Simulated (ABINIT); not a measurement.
A series of runs on MgO (Fm-3m).

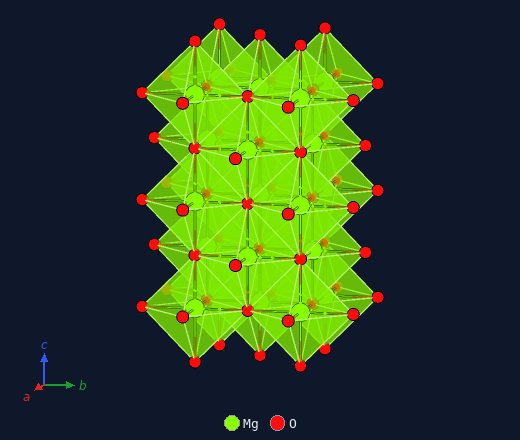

The structure (magnesium green, oxygen red). 1×1×2 conventional cells are drawn. Some periodic images of atoms are drawn too.

```
Mg O
1.0
     0.00000    2.09700    2.09700
     2.09700    0.00000    2.09700
     2.09700    2.09700    0.00000
Mg O
1 1
Direct
  0.00000 0.00000 0.00000
  0.50000 0.50000 0.50000
```

The cell and positions are those that the Materials Project relaxed with its own functionals (PBE, PBE+U or r2SCAN), kept fixed.

One G0W0 run on PBE (6×6×6 mesh, 109 bands, screening to 244.9 eV, Godby-Needs plasmon pole) corrected all points of the mesh. The rows give the lowest empty level at some of them and its correction, each set counted from its own valence top. Program: ABINIT 10.8.3.

```
               k point  PBE level (eV)  correction (eV)
                     Γ           4.895            2.328
 (0.167, 0.167, 0.000)           6.788            2.601
 (0.500, 0.000, 0.000)           8.018            2.471
(-0.333, 0.167, 0.000)            9.11            2.705
 (0.500, 0.333, 0.167)           10.15            2.946
(-0.333, 0.500, 0.167)           10.68            2.583
```

Q: Fit the values against the PBE level by a straight line and predict the withheld point, (0.333, 0.333, 0.000) (PBE level = 9.455). How good is the prediction?

Least squares: the means are x = 8.274 and y = 2.606 eV; Σ(x − x̄)(y − ȳ) = 1.648 and Σ(x − x̄)² = 23.7, so the slope is 0.06955.

correction: 2.030 +0.0696 x eV, with an r.m.s. residual of 0.134 eV. It predicts 2.688 eV; the run gave 2.827 eV, a miss of +0.139 eV, 22 % of the range of the series. The form is too simple for this series.

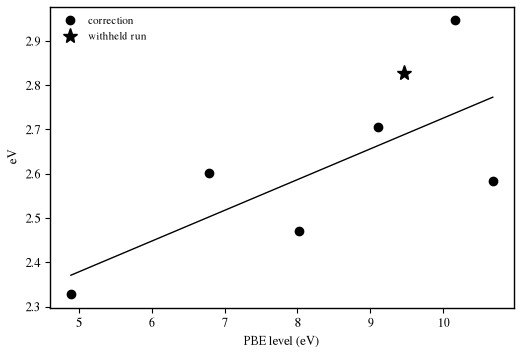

The fit and the withheld run.

A rigid shift has slope zero. Here the lowest empty band is stretched by 7.0 %, and over these points the correction spans 0.62 eV. The scatter about the line shows that the correction follows the character of each state, not its energy alone.

Limits: not at the basis limit.

Wall times in the study that this comes from, which may hold more runs than are used here (ABINIT, PBE, MgO, 2 atoms, cutoff 38 Ha), all on 8 MPI ranks of Arm Neoverse V2, shared host:

| run | k-mesh | bands | screening cutoff | frequencies | wall time |
| --- | --- | --- | --- | --- | --- |
| SCF | 8×8×8 | – | – | – | 2.9 s |
| states at fixed density | 6×6×6 | 117 | – | – | 5.5 s |
| screening | 6×6×6 | 109 | 9 Ha | plasmon pole | 33 s |
| G0W0 self-energy | 6×6×6 | 109 | 9 Ha | plasmon pole | 5.2 min |

Each time is that of one step. Some steps read the files of earlier runs, which need not all be listed here.

[Paths, hosts, dates, memory and timing lines, banners, echoed tables and standing remarks are left out of the program output.]

[Logs are printed without paths, hosts, clocks, repeated set-up lines and the standing remarks that a program may print on its own settings, such as how far it seeks lower states.]

[Runs of the session that timed out or met a known fault of the program may be left out.]

[Hosts, paths, dates, database ids (printed as entryN), source tags and the programs' standing remarks are cut or masked in the printed files.]

[G0W0 gaps are taken among the corrected bands and points alone; a level outside them can change the order at an edge.]

[Where the unnamed code stands beside ABINIT at settings called matched, ABINIT's density can come from a denser mesh and the files from another edition; pairs whose starting gaps differed by over 0.03 eV were left out, so agreement reads better than it is.]
